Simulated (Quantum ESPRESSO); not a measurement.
# CaF2 (Fluorite): modes at Γ and the response to a field

Which modes does CaF2 (Fluorite) have at the zone centre?

Main program and level: Quantum ESPRESSO 7.5; DFT LDA, scalar-relativistic, plane waves, GBRV ultrasoft pseudopotentials.

**Measured values to reproduce.**

“Microwave characterisation of CaF2 at cryogenic temperatures using a dielectric resonator technique” (2012, arxiv:1209.0110) reports for CaF2, fluorite, by TE011 dielectric resonator (Bridgman-grown crystal machined into a cylinder, 81 K): static dielectric constant (real relative permittivity at 29.25 GHz, 81 K) 6.505 ± 0.026 [Microwave value at 29.25 GHz; uncertainty dominated by sample dimensions].

## Step 1: Starting point

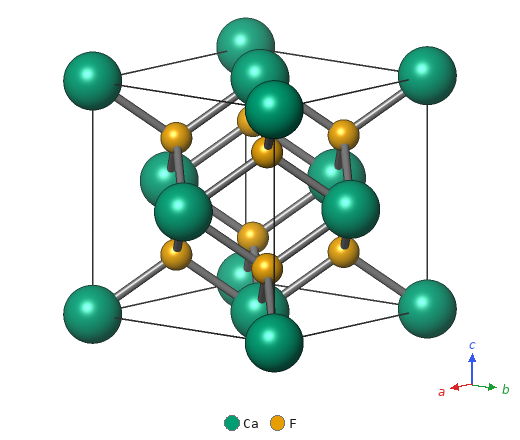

The starting structure, seen from a free direction (calcium teal, fluorine orange). This picture shows the conventional cell, with its axes. Some periodic images of atoms are drawn too.

Structure file:

```
CELL_PARAMETERS angstrom
-2.73100 0.00000 2.73100
0.00000 2.73100 2.73100
-2.73100 2.73100 0.00000
ATOMIC_POSITIONS crystal
Ca 0.00000 0.00000 0.00000
F 0.75000 0.75000 0.75000
F 0.25000 0.25000 0.25000
```

## Step 2: A first look

Before anything dear is run, a loose run with smearing shows whether this is a metal and how far the cell is from rest.

Contents of probe.in:

```
&CONTROL
  calculation = 'scf'
  prefix      = 'x'
  outdir      = './tmp'
  pseudo_dir  = './pseudo'
  tprnfor     = .true.
  tstress     = .true.
  verbosity   = 'high'
/
&SYSTEM
  ibrav       = 2
  celldm(1)   = 10.32168409
  nat         = 3
  ntyp        = 2
  ecutwfc     = 55.0
  ecutrho     = 440.0
  occupations = 'smearing'
  smearing    = 'gaussian'
  degauss     = 0.01
/
&ELECTRONS
  conv_thr         = 1.0d-07
  mixing_beta      = 0.7
  electron_maxstep = 100
/
ATOMIC_SPECIES
 Ca     40.0780  Ca.upf
 F      18.9984  F.upf
ATOMIC_POSITIONS crystal
 Ca     0.000000000   0.000000000   0.000000000
 F      0.750000000   0.750000000   0.750000000
 F      0.250000000   0.250000000   0.250000000
K_POINTS automatic
 6 6 6 0 0 0
```

Launch:

```bash
$ OMP_NUM_THREADS=1 mpirun -n 4 pw.x -nk 4 -in probe.in > probe.out
```

The log of the run:

```text
[banners, grids, parts of the stress and lines that vanish by symmetry left out]
Program PWSCF v.7.5
     bravais-lattice index     =            2
     lattice parameter (alat)  =      10.3217  a.u.
[...]
kinetic-energy cutoff     =      55.0000  Ry
     charge density cutoff     =     440.0000  Ry
     scf convergence threshold =      1.0E-07
[...]
Exchange-correlation=  SLA  PZ   NOGX NOGC
                           (   1   1   0   0   0   0   0)
[...]
48 Sym. Ops., with inversion, found
[...]
(     0          1          0      )
                  (     0          0          1      )
[...]
(  0.0000000  1.0000000  0.0000000 )
                  (  0.0000000  0.0000000  1.0000000 )
[...]
(     1          0         -1      )
                  (     0          0         -1      )
[...]
(     0          1         -1      )
                  (     0          1          0      )
[...]
( -1.0000000  0.0000000  0.0000000 )
                  (  0.0000000  1.0000000  0.0000000 )
[...]
number of k points=    16  Gaussian smearing, width (Ry)=  0.0100
[...]
End of self-consistent calculation
[...]
the Fermi energy is     6.2296 ev
!    total energy              =    -172.58985462 Ry
[...]
convergence has been achieved in   7 iterations
[...]
atom    1 type  1   force =     0.00000000    0.00000000    0.00000000
     atom    2 type  2   force =     0.00000000    0.00000000    0.00000000
     atom    3 type  2   force =     0.00000000    0.00000000    0.00000000
[...]
Total force =     0.000000     Total SCF correction =     0.000000
[...]
total   stress  (Ry/bohr**3)                   (kbar)     P=      -64.10
[...]
XML data file, charge density, pseudopotentials, collected wavefunctions

   JOB DONE.
```

The job ended after 7.1 s (4 MPI ranks of Intel Xeon Platinum 8488C (Sapphire Rapids), shared host; 23 s of CPU time).

Numbers from this step:

* volume per atom: 13.58 Å³
* pressure: -6.410 GPa
* gap on the k-mesh: 6.903 eV

A gap of 6.9 eV opens on this mesh, so the crystal is taken as an insulator; the start stands at -6.4 GPa.

## Step 3: Relaxing the cell and atoms

The relaxation runs at a cutoff a fifth above that of the response, since stress converges more slowly with the basis than frequencies do. Forces and stress are brought to rest with tight thresholds.

Contents of relax.in:

```
&CONTROL
  calculation   = 'vc-relax'
  prefix        = 'x'
  outdir        = './tmp'
  pseudo_dir    = './pseudo'
  tprnfor       = .true.
  tstress       = .true.
  forc_conv_thr = 2.0d-05
  etot_conv_thr = 1.0d-07
  nstep         = 40
/
&SYSTEM
  ibrav       = 2
  celldm(1)   = 10.32168409
  nat         = 3
  ntyp        = 2
  ecutwfc     = 66
  ecutrho     = 528.0
  occupations = 'fixed'
  nbnd        = 14
/
&ELECTRONS
  conv_thr         = 1.0d-11
  mixing_beta      = 0.7
  electron_maxstep = 100
/
&IONS
/
&CELL
  press_conv_thr = 0.2
/
ATOMIC_SPECIES
 Ca     40.0780  Ca.upf
 F      18.9984  F.upf
ATOMIC_POSITIONS crystal
 Ca     0.000000000   0.000000000   0.000000000
 F      0.750000000   0.750000000   0.750000000
 F      0.250000000   0.250000000   0.250000000
K_POINTS automatic
 8 8 8 0 0 0
```

Launch:

```bash
$ OMP_NUM_THREADS=1 mpirun -n 4 pw.x -nk 4 -in relax.in > relax.out
```

The log of the run:

```text
[banners, grids, parts of the stress and lines that vanish by symmetry left out]
[banner, memory and clock lines left out]
Program PWSCF v.7.5

[...]
kinetic-energy cutoff     =      66.0000  Ry
     charge density cutoff     =     528.0000  Ry
     scf convergence threshold =      1.0E-11
[...]
energy convergence thresh.=      1.0E-07
     force convergence thresh. =      2.0E-05
     press convergence thresh. =      2.0E-01
     Exchange-correlation=  SLA  PZ   NOGX NOGC
                           (   1   1   0   0   0   0   0)
[...]
48 Sym. Ops., with inversion, found
[...]
number of k points=    29
[...]
End of self-consistent calculation
[...]
highest occupied, lowest unoccupied level (ev):     2.9371    9.8389
!    total energy              =    -172.58990349 Ry
[...]
convergence has been achieved in  12 iterations
[...]
atom    1 type  1   force =     0.00000000    0.00000000   -0.00000000
     atom    2 type  2   force =     0.00000000    0.00000000    0.00000000
     atom    3 type  2   force =     0.00000000    0.00000000    0.00000000
     Total force =     0.000000     Total SCF correction =     0.000000
[...]
total   stress  (Ry/bohr**3)                   (kbar)     P=      -64.55
[...]
number of bfgs steps    =   0
[...]
CELL_PARAMETERS (alat= 10.32168409)
[...]
ATOMIC_POSITIONS (crystal)
Ca              -0.0000000000       -0.0000000000        0.0000000000
F                0.7500000000        0.7500000000        0.7500000000
F                0.2500000000        0.2500000000        0.2500000000
[...]
New effective cutoffs (rho, wfc):  539.45   67.45
[...]
End of self-consistent calculation
[...]
highest occupied, lowest unoccupied level (ev):     3.2647   10.3618
!    total energy              =    -172.59306612 Ry
[...]
convergence has been achieved in   7 iterations
[...]
atom    1 type  1   force =     0.00000000    0.00000000    0.00000000
     atom    2 type  2   force =    -0.00000000   -0.00000000    0.00000000
     atom    3 type  2   force =    -0.00000000   -0.00000000   -0.00000000
     Total force =     0.000000     Total SCF correction =     0.000000
[...]
total   stress  (Ry/bohr**3)                   (kbar)     P=      -39.13
[...]
number of bfgs steps    =   1
[...]
CELL_PARAMETERS (alat= 10.32168409)
[...]
ATOMIC_POSITIONS (crystal)
Ca              -0.0000000000        0.0000000000       -0.0000000000
[...]
New effective cutoffs (rho, wfc):  557.31   69.69
[...]
End of self-consistent calculation
[...]
highest occupied, lowest unoccupied level (ev):     3.7724   11.1674
!    total energy              =    -172.59454729 Ry
[...]
convergence has been achieved in   9 iterations
[...]
atom    1 type  1   force =    -0.00000000    0.00000000   -0.00000000
     atom    2 type  2   force =     0.00000000    0.00000000   -0.00000000
     atom    3 type  2   force =     0.00000000    0.00000000   -0.00000000
     Total force =     0.000000     Total SCF correction =     0.000000
[...]
total   stress  (Ry/bohr**3)                   (kbar)     P=        6.56
[...]
number of bfgs steps    =   2
[...]
CELL_PARAMETERS (alat= 10.32168409)
[...]
ATOMIC_POSITIONS (crystal)
[...]
New effective cutoffs (rho, wfc):  554.76   69.37
[...]
End of self-consistent calculation
[...]
highest occupied, lowest unoccupied level (ev):     3.6993   11.0517
!    total energy              =    -172.59458415 Ry
[...]
convergence has been achieved in   7 iterations
[...]
atom    1 type  1   force =     0.00000000    0.00000000    0.00000000
     atom    2 type  2   force =    -0.00000000    0.00000000    0.00000000
     atom    3 type  2   force =     0.00000000   -0.00000000   -0.00000000
     Total force =     0.000000     Total SCF correction =     0.000000
[...]
total   stress  (Ry/bohr**3)                   (kbar)     P=       -0.51
[...]
number of bfgs steps    =   3
[...]
CELL_PARAMETERS (alat= 10.32168409)
[...]
ATOMIC_POSITIONS (crystal)
[...]
New effective cutoffs (rho, wfc):  554.95   69.39
[...]
End of self-consistent calculation
[...]
highest occupied, lowest unoccupied level (ev):     3.7045   11.0600
!    total energy              =    -172.59458437 Ry
[...]
convergence has been achieved in   5 iterations
[...]
atom    1 type  1   force =     0.00000000    0.00000000    0.00000000
     atom    2 type  2   force =    -0.00000000   -0.00000000    0.00000000
     atom    3 type  2   force =    -0.00000000   -0.00000000   -0.00000000
     Total force =     0.000000     Total SCF correction =     0.000000
[...]
total   stress  (Ry/bohr**3)                   (kbar)     P=       -0.00
[...]
number of bfgs steps    =   4
[...]
small trust_radius: resetting bfgs history
[...]
CELL_PARAMETERS (alat= 10.32168409)
[...]
ATOMIC_POSITIONS (crystal)
[...]
New effective cutoffs (rho, wfc):  554.95   69.39
[...]
End of self-consistent calculation
[...]
highest occupied, lowest unoccupied level (ev):     3.7045   11.0601
!    total energy              =    -172.59458437 Ry
[...]
convergence has been achieved in   1 iterations
[...]
atom    1 type  1   force =     0.00000000    0.00000000    0.00000000
     atom    2 type  2   force =     0.00000000    0.00000000   -0.00000000
     atom    3 type  2   force =    -0.00000000   -0.00000000    0.00000000
     Total force =     0.000000     Total SCF correction =     0.000000
[...]
total   stress  (Ry/bohr**3)                   (kbar)     P=       -0.00
[...]
bfgs converged in   6 scf cycles and   5 bfgs steps
[...]
End of BFGS Geometry Optimization
     Final enthalpy           =    -172.5945843683 Ry
     File ./tmp/x.bfgs deleted, as requested
[...]
CELL_PARAMETERS (alat= 10.32168409)
[...]
ATOMIC_POSITIONS (crystal)
[...]
F                0.7500000000        0.7500000000        0.7500000000
F                0.2500000000        0.2500000000        0.2500000000
[...]
Final scf calculation at the relaxed structure.
[...]
kinetic-energy cutoff     =      66.0000  Ry
     charge density cutoff     =     528.0000  Ry
     scf convergence threshold =      1.0E-13
[...]
press convergence thresh. =      2.0E-01
     Exchange-correlation=  SLA  PZ   NOGX NOGC
                           (   1   1   0   0   0   0   0)
[...]
48 Sym. Ops., with inversion, found
[...]
number of k points=    29
[...]
c_bands:  1 eigenvalues not converged
[...]
End of self-consistent calculation
[...]
highest occupied, lowest unoccupied level (ev):     3.7045   11.0601
!    total energy              =    -172.59456362 Ry
[...]
convergence has been achieved in  13 iterations
[...]
atom    1 type  1   force =     0.00000000    0.00000000   -0.00000000
     atom    2 type  2   force =    -0.00000000   -0.00000000    0.00000000
     atom    3 type  2   force =    -0.00000000   -0.00000000   -0.00000000
     Total force =     0.000000     Total SCF correction =     0.000000
[...]
total   stress  (Ry/bohr**3)                   (kbar)     P=        0.07
[...]
XML data file, charge density, pseudopotentials, collected wavefunctions
```

Wall time 58 s (4 MPI ranks); 3.8 min of CPU time.

Relaxation path:

| step | energy less that of the first step (eV) | largest force (eV/Å) | pressure (GPa) | volume (Å³) |
| --- | --- | --- | --- | --- |
| 1 | 0.0000 | 0.0000 | -6.46 | 40.74 |
| 2 | -0.0430 | 0.0000 | -3.91 | 39.41 |
| 3 | -0.0632 | 0.0000 | 0.66 | 37.53 |
| 4 | -0.0637 | 0.0000 | -0.05 | 37.79 |
| 5 | -0.0637 | 0.0000 | 0.00 | 37.77 |
| 6 | -0.0637 | 0.0000 | 0.00 | 37.77 |
| 7 | -0.0634 | 0.0000 | 0.01 | 37.77 |

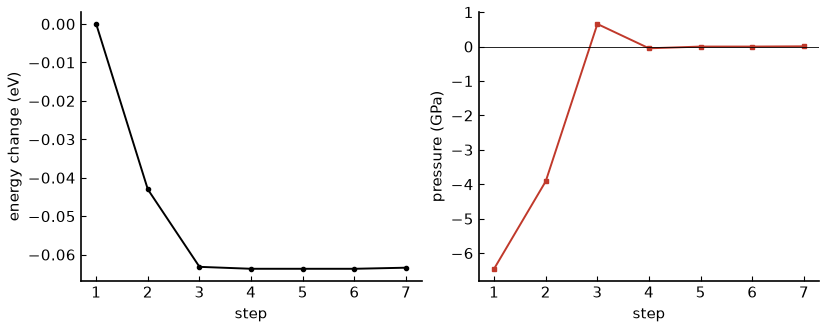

Energy and pressure along the relaxation.

| conventional cell, symmetrised | before | after | change |
| --- | --- | --- | --- |
| a (Å) | 5.462 | 5.326 | -2.5 % |
| b (Å) | 5.462 | 5.326 | -2.5 % |
| c (Å) | 5.462 | 5.326 | -2.5 % |
| volume (Å³/atom) | 13.58 | 12.59 | -7.3 % |

The relaxed structure:

```
Ca F
1.0
    -2.66305    0.00000    2.66305
     0.00000    2.66305    2.66305
    -2.66305    2.66305    0.00000
Ca F
1 2
Direct
  0.00000 0.00000 0.00000
  0.75000 0.75000 0.75000
  0.25000 0.25000 0.25000
```

The last row of the table of steps is pw.x's closing run on a basis chosen anew for the final cell, so its energy can jump.

Numbers from this step:

```
volume per atom   : 12.59 Å³
pressure          : 0.007000 GPa
gap on the k-mesh : 7.356 eV
```

The volume changes by -7.3 % from the cell with which this run began.

## Step 4: Self-consistent run for the response

Perturbation theory inherits every error of the wavefunctions, so the threshold is set near the limit of the arithmetic. With a gap, occupations are fixed, which also allows the response to an electric field.

Contents of scf.in:

```
&CONTROL
  calculation = 'scf'
  prefix      = 'x'
  outdir      = './tmp'
  pseudo_dir  = './pseudo'
  tprnfor     = .true.
  tstress     = .true.
/
&SYSTEM
  ibrav       = 2
  celldm(1)   = 10.06488315
  nat         = 3
  ntyp        = 2
  ecutwfc     = 55.0
  ecutrho     = 440.0
  occupations = 'fixed'
  nbnd        = 14
/
&ELECTRONS
  conv_thr         = 1.0d-12
  mixing_beta      = 0.7
  electron_maxstep = 100
/
ATOMIC_SPECIES
 Ca     40.0780  Ca.upf
 F      18.9984  F.upf
ATOMIC_POSITIONS crystal
 Ca     0.000000000   0.000000000   0.000000000
 F      0.750000000   0.750000000   0.750000000
 F      0.250000000   0.250000000   0.250000000
K_POINTS automatic
 8 8 8 0 0 0
```

Launch:

```bash
$ OMP_NUM_THREADS=1 mpirun -n 4 pw.x -nk 4 -in scf.in > scf.out
```

The log of the run:

```text
[banners, grids, parts of the stress and lines that vanish by symmetry left out]
[banner, memory and clock lines left out]
Program PWSCF v.7.5

[...]
kinetic-energy cutoff     =      55.0000  Ry
     charge density cutoff     =     440.0000  Ry
     scf convergence threshold =      1.0E-12
[...]
Exchange-correlation=  SLA  PZ   NOGX NOGC
                           (   1   1   0   0   0   0   0)
[...]
48 Sym. Ops., with inversion, found
[...]
number of k points=    29
[...]
End of self-consistent calculation
[...]
highest occupied, lowest unoccupied level (ev):     3.7045   11.0601
!    total energy              =    -172.59451391 Ry
[...]
convergence has been achieved in  11 iterations
[...]
atom    1 type  1   force =     0.00000000    0.00000000    0.00000000
     atom    2 type  2   force =     0.00000000    0.00000000    0.00000000
     atom    3 type  2   force =     0.00000000    0.00000000    0.00000000
     Total force =     0.000000     Total SCF correction =     0.000000
[...]
total   stress  (Ry/bohr**3)                   (kbar)     P=       -0.02
[...]
XML data file, charge density, pseudopotentials, collected wavefunctions
```

Run time: 11 s. Hardware: 4 MPI ranks; 38 s of CPU time.

This step gave:

```
pressure : -0.002 GPa
```

The cell stands at -0.002 GPa, close enough for phonons.

(Continued in part 2 of 4.)

[Host names and launcher messages were left out of these logs when they were recorded.]

[Logs are printed without paths, hosts, clocks, repeated set-up lines and the standing remarks that a program may print on its own settings, such as how far it seeks lower states.]

[Hosts, paths, dates, database ids (printed as entryN), source tags and the programs' standing remarks are cut or masked in the printed files.]
